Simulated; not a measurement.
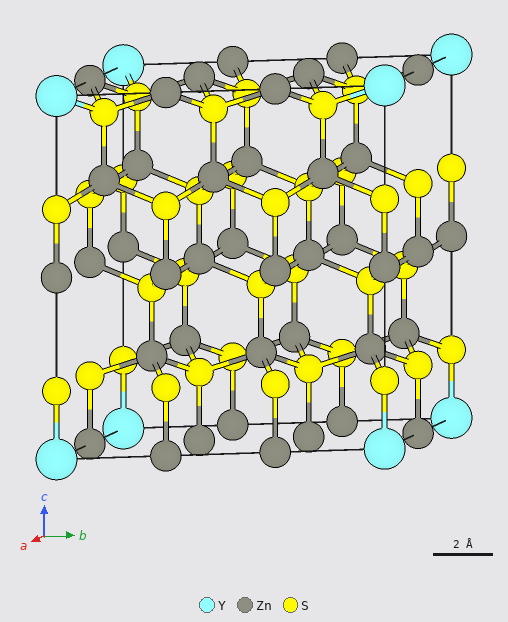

Fig. 1: The structure as given in the input (ball-and-stick view of the cell of the calculation, seen slightly off an axis). An atom can appear more than once, as a periodic image. Near neighbours in the periodic cell (some may lie outside the picture): Y has 4 S at 2.34 to 2.35 Å; Zn has 4 S at 2.34 to 2.35 Å; S has 1 Y at 2.34 to 2.35 Å and 3 Zn at 2.34 to 2.35 Å; S has 4 Zn at 2.34 to 2.35 Å.

**Field-gradient calculation of YZn$_{23}$S$_{24}$ (charge +1) (part 1 of 2)**

System: YZn$_{23}$S$_{24}$ (defect cell, 48 atoms in the cell, total charge +1).
Method: DFT, PBE, plane waves, PAW, no spin polarisation.

The structure derives from an entry of the Crystallography Open Database.

### Input file
```yaml
crystal:
  lattice:
    - [7.6454, 0.0, 0.0]
    - [-5.73405, 9.931665933, 0.0]
    - [0.0, 0.0, 12.52]
  atoms:
    - { symbol: "Y", position: [0.0, 0.0, 0.0] }
    - { symbol: Zn, position: [0.0, 0.3333333333, 0.0] }
    - { symbol: Zn, position: [0.0, 0.6666666667, 0.0] }
    - { symbol: Zn, position: [0.5, 0.0, 0.0] }
    - { symbol: Zn, position: [0.5, 0.3333333333, 0.0] }
    - { symbol: Zn, position: [0.5, 0.6666666667, 0.0] }
    - { symbol: Zn, position: [0.0, 0.0, 0.5] }
    - { symbol: Zn, position: [0.0, 0.3333333333, 0.5] }
    - { symbol: Zn, position: [0.0, 0.6666666667, 0.5] }
    - { symbol: Zn, position: [0.5, 0.0, 0.5] }
    - { symbol: Zn, position: [0.5, 0.3333333333, 0.5] }
    - { symbol: Zn, position: [0.5, 0.6666666667, 0.5] }
    - { symbol: Zn, position: [0.1666666666, 0.2222222222, 0.25] }
    - { symbol: Zn, position: [0.1666666666, 0.5555555556, 0.25] }
    - { symbol: Zn, position: [0.1666666666, 0.8888888889, 0.25] }
    - { symbol: Zn, position: [0.6666666666, 0.2222222222, 0.25] }
    - { symbol: Zn, position: [0.6666666666, 0.5555555556, 0.25] }
    - { symbol: Zn, position: [0.6666666666, 0.8888888889, 0.25] }
    - { symbol: Zn, position: [0.3333333334, 0.1111111111, 0.75] }
    - { symbol: Zn, position: [0.3333333334, 0.4444444444, 0.75] }
    - { symbol: Zn, position: [0.3333333334, 0.7777777778, 0.75] }
    - { symbol: Zn, position: [0.8333333334, 0.1111111111, 0.75] }
    - { symbol: Zn, position: [0.8333333334, 0.4444444444, 0.75] }
    - { symbol: Zn, position: [0.8333333334, 0.7777777778, 0.75] }
    - { symbol: S, position: [0.0, 0.0, 0.1875] }
    - { symbol: S, position: [0.0, 0.3333333333, 0.1875] }
    - { symbol: S, position: [0.0, 0.6666666667, 0.1875] }
    - { symbol: S, position: [0.5, 0.0, 0.1875] }
    - { symbol: S, position: [0.5, 0.3333333333, 0.1875] }
    - { symbol: S, position: [0.5, 0.6666666667, 0.1875] }
    - { symbol: S, position: [0.0, 0.0, 0.6875] }
    - { symbol: S, position: [0.0, 0.3333333333, 0.6875] }
    - { symbol: S, position: [0.0, 0.6666666667, 0.6875] }
    - { symbol: S, position: [0.5, 0.0, 0.6875] }
    - { symbol: S, position: [0.5, 0.3333333333, 0.6875] }
    - { symbol: S, position: [0.5, 0.6666666667, 0.6875] }
    - { symbol: S, position: [0.1666666666, 0.2222222222, 0.4375] }
    - { symbol: S, position: [0.1666666666, 0.5555555556, 0.4375] }
    - { symbol: S, position: [0.1666666666, 0.8888888889, 0.4375] }
    - { symbol: S, position: [0.6666666666, 0.2222222222, 0.4375] }
    - { symbol: S, position: [0.6666666666, 0.5555555556, 0.4375] }
    - { symbol: S, position: [0.6666666666, 0.8888888889, 0.4375] }
    - { symbol: S, position: [0.3333333334, 0.1111111111, 0.9375] }
    - { symbol: S, position: [0.3333333334, 0.4444444444, 0.9375] }
    - { symbol: S, position: [0.3333333334, 0.7777777778, 0.9375] }
    - { symbol: S, position: [0.8333333334, 0.1111111111, 0.9375] }
    - { symbol: S, position: [0.8333333334, 0.4444444444, 0.9375] }
    - { symbol: S, position: [0.8333333334, 0.7777777778, 0.9375] }
total_charge: 1
kpoints:
  mp_grid: { grid: [3, 2, 2] }
scf:
  occupations: { method: fermi_dirac, width: 0.01 }
  eigensolver: { kind: davidson }
hamiltonian:
  xc: pbe
  pseudopotentials: { kind: paw }
output:
  forces: true
  stress: true
  populations: true
  efg:
    quadrupole_moments_barn: { Zn: 0.122, S: -0.0694 }
    contact_densities: true
basis:
  precision: f64
```

Run as:
```bash
dft run input.yaml --threads 4 --pin off --max-ram 8192MiB --backend cpu --events-out ev --progress --plain --runs-dir out
```

### The program's output
```
Y: output.efg is read without spin–orbit coupling, which moves field gradients at and beside such atoms by some per cent and up to a factor of two; PAW files take it under magnetization.noncollinear and magnetization.spin_orbit
Engine: dft, x86_64-unknown-linux-gnu
Pseudopotentials: kind: paw
Pseudopotential: Y, paw, valence charge 11, recommended cutoff 420 eV (normal), Y.paw
Pseudopotential: Zn, paw, valence charge 12, recommended cutoff 420 eV (normal), Zn.paw
Pseudopotential: S, paw, valence charge 6, recommended cutoff 420 eV (normal), S.paw
Functional definition: PBE
  parameter kappa = 0.804
  parameter beta = 0.06672455060314922
  exchange = pbe_x(kappa = kappa, mu = beta*pi^2/3)
  correlation = pbe_c(beta = beta)
Crystal: 48 atoms, lattice volume = 950.663 Å³
Basis set: ecut = 420 eV, 18593 PW (Γ), exchange–correlation on 108×160×180 points (8 copies of the dense FFT grid, shifted against one another)
Bands: 263, of which v1, the nominal top of the filled ones, is band 215 counted from 1 (214 counted from 0)
Symmetry: 1 space group operations
Space group: P1 (ITA 1), of the structure as read, at distance tolerance 9.8e-5 Å
k-points: 8 of 12 (time reversal used)
Non-local potential: Y, projectors of the file, l = 0: 3, l = 1: 2, l = 2: 2, l = 3: 1
Non-local potential: Zn, projectors of the file, l = 0: 2, l = 1: 2, l = 2: 3, l = 3: 1
Non-local potential: S, projectors of the file, l = 0: 2, l = 1: 2, l = 2: 2
PAW form: soft (Blöchl's): semilocal exchange-correlation on the pseudo side does not see the compensation charge
PAW one-centre angular grid: Y, 590 points (default); XC on 64 Gauss nodes
PAW one-centre angular grid: Zn, 590 points (default); XC on 64 Gauss nodes
PAW one-centre angular grid: S, 110 points (default); XC on 64 Gauss nodes
Initial density: superposition of atomic densities (neutral atoms scaled as one to the charged cell's electrons: chi_scale 0, normalization atom), corrected by the library's trained network
Initial wavefunctions: pseudopotential atomic-orbital guess
Functional: x = pbe(κ = 0.804, μ = 0.2195149727645171), c = pbe(β = 0.06672455060314922)
SCF iter   1: F=—  HF=-101882.566527 eV  |F-HF|=—  |Δ(HF+E_count)|=         —  Δρ=9.91e-3  dr2=6.50e-1  ethr=1.77e-3  ⟨swp⟩=17.9  Hψ=11099  notcnv=16
preconditioner: auto → Resta (q_TF=auto, 2.390 Å⁻¹)  ε∞=6.3  [insulator: Δε(μ)=2.157 eV  Ē_g=10.851 eV  σ=0.010 eV  W_gap=1.00  n_scr=212 (ndim 8)  ℏωp=24.9 eV  f_vac=0.030  D(μ)=0.00/eV (n_scr^D=0)  ε∞_Penn≈6.3]
iter 2 solved again at ethr=4.11e-6 eV; its pass at ethr=1.51e-4 eV (dr2=1.77e-2 eV) is discarded
SCF iter   2: F=—  HF=-101882.378952 eV  |F-HF|=—  |Δ(HF+E_count)|=   1.88e-1  Δρ=1.21e-3  dr2=1.76e-2  ethr=4.11e-6  ⟨swp⟩=7.1  Hψ=11995  notcnv=0  defer=61
SCF iter   3: F=—  HF=-101882.344801 eV  |F-HF|=—  |Δ(HF+E_count)|=   3.42e-2  Δρ=1.41e-3  dr2=2.53e-2  ethr=4.10e-6  ⟨swp⟩=5.9  Hψ=6901  notcnv=0  defer=45
SCF iter   4: F=—  HF=-101882.339948 eV  |F-HF|=—  |Δ(HF+E_count)|=   4.85e-3  Δρ=3.85e-4  dr2=3.06e-3  ethr=4.10e-6  ⟨swp⟩=7.2  Hψ=5371  notcnv=0  defer=15
SCF iter   5: F=—  HF=-101882.341536 eV  |F-HF|=—  |Δ(HF+E_count)|=   1.59e-3  Δρ=1.21e-4  dr2=2.86e-4  ethr=7.11e-7  ⟨swp⟩=5.4  Hψ=5846  notcnv=0  defer=15
SCF iter   6: F=—  HF=-101882.341623 eV  |F-HF|=—  |Δ(HF+E_count)|=   8.69e-5  Δρ=4.94e-5  dr2=3.00e-5  ethr=6.65e-8  ⟨swp⟩=4.8  Hψ=5453  notcnv=0  defer=12
SCF iter   7: F=—  HF=-101882.341379 eV  |F-HF|=—  |Δ(HF+E_count)|=   2.44e-4  Δρ=5.07e-5  dr2=1.52e-5  ethr=6.97e-9  ⟨swp⟩=4.9  Hψ=6192  notcnv=0  defer=11
SCF iter   8: F=—  HF=-101882.341373 eV  |F-HF|=—  |Δ(HF+E_count)|=   6.19e-6  Δρ=6.33e-6  dr2=4.50e-7  ethr=3.54e-9  ⟨swp⟩=4.6  Hψ=5845  notcnv=0  defer=10
SCF iter   9: F=-101882.341374 eV  HF=-101882.341374 eV  |F-HF|=8.93e-8  |Δ(HF+E_count)|=   9.00e-7  Δρ=2.00e-6  dr2=4.47e-8  ethr=1.05e-10  ⟨swp⟩=3.6  Hψ=4787  notcnv=0  defer=10
SCF 1 converged in 9 iterations: F = -101882.341374 eV  dr2 = 4.47e-8
  Residual-converged pass: ⟨swp⟩=3.0  Hψ=5164  notcnv=0  max |occ|·‖R‖ = 5.0e-6 eV (tolerance 6.7e-6 eV)  dr2=4.59e-8  dr2_onsite=4.53e-9  max |Δocc| = 0.0e0
  greatest PAW one-centre occupation: 0.994 electrons in one spin orbital (limit 2), on the Y atom at site 0 (counted from 0), in its partial waves of l = 0
SCF converged after 9 iterations
Free energy (F): -101882.341374 eV
Harris-Foulkes:  -101882.341374 eV  (|F-HF|=8.93e-8)
Internal energy: -101882.341374 eV  (E = F + TS)
E sigma→0 (E₀):  -101882.341374 eV
Fermi energy:    7.034412 eV
--- Per-component energies (eV) ---
  E_band       = 33.356448
  E_kinetic    = 5900.854784
  E_local      = -47750.769163  (includes V_loc(G=0)·N_el)
  E_nonlocal   = 14861.780495
  E_hartree    = 19914.795749
  E_xc         = -5659.372168
  E_vxc        = -3493.400104  (∫ρ·V_xc dr)
  E_paw        = -59283.491000  (= ΣΔE_a)
  E_vpaw       = -9314.697957  (= ΣTr[D̂ρ^β])
  E_aug_tail   = -0.008322  (compensation charges beyond the density's cutoff)
  E_ewald      = -29866.131749
  E_smearing   = -0.000000  (= −TS)
  E_closure    = -0.000000  (closes the sum)
  E_deformation_potential = 12.101984  (in the stress; not in F)
  Σ components = -101882.341374   (vs F -101882.341374, Δ=0.00e0)
--- Forces (eV/Å), atoms counted from 1 ---
  atom   1  Y      0.00599880    -0.03002660     0.02280248
  atom   2  Zn    -0.06436492     0.38692792     0.17245160
  atom   3  Zn     0.23628842    -0.25518208     0.18913611
  atom   4  Zn    -0.00128308    -0.23732684     0.21784726
  atom   5  Zn     0.06476525     0.38317261     0.16971388
  atom   6  Zn    -0.23534751    -0.24229221     0.19690476
  atom   7  Zn    -0.00042558     0.01970843    -0.11526478
  atom   8  Zn    -0.02348445     0.00047384    -0.02822191
  atom   9  Zn    -0.01236362    -0.04114322    -0.03090152
  atom  10  Zn     0.00044397     0.05365807    -0.05773143
  atom  11  Zn     0.02347868     0.00753556    -0.02815484
  atom  12  Zn     0.01235628    -0.04008672    -0.03231161
  atom  13  Zn     0.00387712     0.33878930     0.27744145
  atom  14  Zn     0.00678481     0.00844412     0.11789470
  atom  15  Zn     0.23159148    -0.20714372     0.28647724
  atom  16  Zn    -0.00383493     0.06310651     0.13911047
  atom  17  Zn    -0.00678073     0.00642733     0.12343780
  atom  18  Zn    -0.23162075    -0.20991381     0.28478804
  atom  19  Zn     0.09789730     0.09712736    -0.42366181
  atom  20  Zn     0.00268162     0.00028569    -0.09429468
  atom  21  Zn    -0.00009446    -0.03814758    -0.12685618
  atom  22  Zn    -0.09794556     0.09465041    -0.42498239
  atom  23  Zn    -0.00268220    -0.00787142    -0.08027417
  atom  24  Zn     0.00009882    -0.14466750    -0.41338062
  atom  25  S     -0.00028997    -0.00404262     3.23664085
  atom  26  S      0.02417567    -0.09480987    -0.14816057
  atom  27  S     -0.05680174     0.07384657    -0.15021680
  atom  28  S      0.00048044     0.04202336    -0.20039507
  atom  29  S     -0.02432252    -0.10623767    -0.14870418
  atom  30  S      0.05687254     0.08481447    -0.15226350
  atom  31  S     -0.00035910    -0.00240595     0.20700297
  atom  32  S      0.01276117    -0.05119713     0.07083929
  atom  33  S     -0.02617444     0.04582521     0.07286192
  atom  34  S      0.00036657     0.01873301     0.12857074
  atom  35  S     -0.01272744    -0.05681124     0.07128829
  atom  36  S      0.02608186     0.04585813     0.07441175
  atom  37  S     -0.00090628    -0.05831767    -0.04783851
  atom  38  S      0.00197748     0.00795807    -0.00953125
  atom  39  S     -0.02698996     0.03540871    -0.05114482
  atom  40  S      0.00086926    -0.02028605    -0.01668228
  atom  41  S     -0.00198239    -0.00039161    -0.01100790
  atom  42  S      0.02694541     0.03573495    -0.05082583
  atom  43  S      2.88389858     1.59635943    -1.09836676
  atom  44  S      0.01926126    -0.04498056     0.02557741
  atom  45  S      0.00129875     0.11488912     0.01881656
  atom  46  S     -2.88700909     1.60584118    -1.09938233
  atom  47  S     -0.02003173    -0.04179944     0.04018208
  atom  48  S     -0.00342874    -3.23252352    -1.10367047
  max |Σ_I F_I| component: 2.85e-5 eV/Å
--- Stress (GPa, compression-positive) ---
        3.728223      -0.001008       0.000890
       -0.001008       3.683673      -0.001633
        0.000890      -0.001633       3.381444
  P = ⅓ Tr σ = 3.5978 GPa (35.978 kbar)
--- PAW observables at the nuclei: V_zz in 10²¹ V/m², potentials from the cell's mean, atoms counted from 1 ---
  atom   1  Y  V_zz =    +0.228229   η = 0.4975   by run symmetry: allowed
            electrostatic potential = -5713.449980 V   contact ρ = 443905.639212 e/Å³
  atom   2  Zn V_zz =    +1.444205   η = 0.0178   by run symmetry: allowed   C_q = +4.2603 MHz
            electrostatic potential = -3941.586198 V   contact ρ = 166603.309635 e/Å³
  atom   3  Zn V_zz =    +1.285333   η = 0.1723   by run symmetry: allowed   C_q = +3.7917 MHz
            electrostatic potential = -3941.565297 V   contact ρ = 166603.221468 e/Å³
  atom   4  Zn V_zz =    +1.313675   η = 0.9924   by run symmetry: allowed   C_q = +3.8753 MHz
            electrostatic potential = -3941.372182 V   contact ρ = 166603.200134 e/Å³
  atom   5  Zn V_zz =    +1.462807   η = 0.0098   by run symmetry: allowed   C_q = +4.3152 MHz
            electrostatic potential = -3941.592974 V   contact ρ = 166603.333509 e/Å³
  atom   6  Zn V_zz =    +1.262405   η = 0.1458   by run symmetry: allowed   C_q = +3.7240 MHz
            electrostatic potential = -3941.559749 V   contact ρ = 166603.188263 e/Å³
  atom   7  Zn V_zz =    +0.795258   η = 0.0821   by run symmetry: allowed   C_q = +2.3460 MHz
            electrostatic potential = -3941.863701 V   contact ρ = 166603.259143 e/Å³
  atom   8  Zn V_zz =    +0.371882   η = 0.2900   by run symmetry: allowed   C_q = +1.0970 MHz
            electrostatic potential = -3941.944274 V   contact ρ = 166603.223209 e/Å³
  atom   9  Zn V_zz =    +0.383952   η = 0.4652   by run symmetry: allowed   C_q = +1.1326 MHz
            electrostatic potential = -3941.937812 V   contact ρ = 166603.233910 e/Å³
  atom  10  Zn V_zz =    +0.493691   η = 0.3941   by run symmetry: allowed   C_q = +1.4564 MHz
            electrostatic potential = -3941.900525 V   contact ρ = 166603.226481 e/Å³
  atom  11  Zn V_zz =    +0.372959   η = 0.3303   by run symmetry: allowed   C_q = +1.1002 MHz
            electrostatic potential = -3941.947935 V   contact ρ = 166603.222927 e/Å³
  atom  12  Zn V_zz =    +0.387363   η = 0.4766   by run symmetry: allowed   C_q = +1.1427 MHz
            electrostatic potential = -3941.938208 V   contact ρ = 166603.238327 e/Å³
  atom  13  Zn V_zz =    +1.515665   η = 0.1497   by run symmetry: allowed   C_q = +4.4711 MHz
            electrostatic potential = -3941.659322 V   contact ρ = 166603.431506 e/Å³
  atom  14  Zn V_zz =    -0.396725   η = 0.1608   by run symmetry: allowed   C_q = -1.1703 MHz
            electrostatic potential = -3941.808752 V   contact ρ = 166603.225542 e/Å³
  atom  15  Zn V_zz =    +1.389509   η = 0.3723   by run symmetry: allowed   C_q = +4.0990 MHz
            electrostatic potential = -3941.611431 V   contact ρ = 166603.351767 e/Å³
  atom  16  Zn V_zz =    -0.368084   η = 0.7916   by run symmetry: allowed   C_q = -1.0858 MHz
            electrostatic potential = -3941.814991 V   contact ρ = 166603.414127 e/Å³
  atom  17  Zn V_zz =    -0.360203   η = 0.2731   by run symmetry: allowed   C_q = -1.0626 MHz
            electrostatic potential = -3941.828434 V   contact ρ = 166603.322083 e/Å³
  atom  18  Zn V_zz =    +1.394090   η = 0.3741   by run symmetry: allowed   C_q = +4.1125 MHz
            electrostatic potential = -3941.613197 V   contact ρ = 166603.356872 e/Å³
  atom  19  Zn V_zz =    +1.728219   η = 0.1250   by run symmetry: allowed   C_q = +5.0982 MHz
            electrostatic potential = -3941.647976 V   contact ρ = 166603.484711 e/Å³
  atom  20  Zn V_zz =    +0.322799   η = 0.1942   by run symmetry: allowed   C_q = +0.9522 MHz
            electrostatic potential = -3941.863165 V   contact ρ = 166603.427913 e/Å³
  atom  21  Zn V_zz =    +0.421212   η = 0.2589   by run symmetry: allowed   C_q = +1.2426 MHz
            electrostatic potential = -3941.828759 V   contact ρ = 166603.475840 e/Å³
  atom  22  Zn V_zz =    +1.730166   η = 0.1161   by run symmetry: allowed   C_q = +5.1039 MHz
            electrostatic potential = -3941.645977 V   contact ρ = 166603.482271 e/Å³
  atom  23  Zn V_zz =    +0.292309   η = 0.0856   by run symmetry: allowed   C_q = +0.8623 MHz
            electrostatic potential = -3941.865921 V   contact ρ = 166603.395303 e/Å³
  atom  24  Zn V_zz =    +1.696441   η = 0.1187   by run symmetry: allowed   C_q = +5.0044 MHz
            electrostatic potential = -3941.670839 V   contact ρ = 166603.485870 e/Å³
  atom  25  S  V_zz =    -7.616233   η = 0.0336   by run symmetry: allowed   C_q = +12.7807 MHz
            electrostatic potential = -1633.301181 V   contact ρ = 19764.707922 e/Å³
  atom  26  S  V_zz =    -0.478045   η = 0.5664   by run symmetry: allowed   C_q = +0.8022 MHz
            electrostatic potential = -1633.167709 V   contact ρ = 19765.099061 e/Å³
  atom  27  S  V_zz =    -0.579242   η = 0.2981   by run symmetry: allowed   C_q = +0.9720 MHz
            electrostatic potential = -1633.160903 V   contact ρ = 19765.101278 e/Å³
  atom  28  S  V_zz =    -0.938415   η = 0.3981   by run symmetry: allowed   C_q = +1.5747 MHz
            electrostatic potential = -1633.057090 V   contact ρ = 19765.125390 e/Å³
  atom  29  S  V_zz =    -0.484143   η = 0.5617   by run symmetry: allowed   C_q = +0.8124 MHz
            electrostatic potential = -1633.175895 V   contact ρ = 19765.099691 e/Å³
  atom  30  S  V_zz =    -0.597386   η = 0.3960   by run symmetry: allowed   C_q = +1.0025 MHz
            electrostatic potential = -1633.165851 V   contact ρ = 19765.101821 e/Å³
  atom  31  S  V_zz =    +0.349066   η = 0.4303   by run symmetry: allowed   C_q = -0.5858 MHz
            electrostatic potential = -1633.120164 V   contact ρ = 19765.196123 e/Å³
  atom  32  S  V_zz =    +0.557358   η = 0.2323   by run symmetry: allowed   C_q = -0.9353 MHz
            electrostatic potential = -1633.272773 V   contact ρ = 19765.077321 e/Å³
  atom  33  S  V_zz =    +0.444745   η = 0.1850   by run symmetry: allowed   C_q = -0.7463 MHz
            electrostatic potential = -1633.264740 V   contact ρ = 19765.073023 e/Å³
  atom  34  S  V_zz =    -0.551924   η = 0.0205   by run symmetry: allowed   C_q = +0.9262 MHz
            electrostatic potential = -1633.200545 V   contact ρ = 19765.093016 e/Å³
```

Run time: a run of the calculation behind this (48 atoms in its input) needed 4.6 min of wall time on 4 threads of Arm Neoverse V1, with a peak memory of 5.2 GiB. The host was shared with other jobs. The program was a development build.
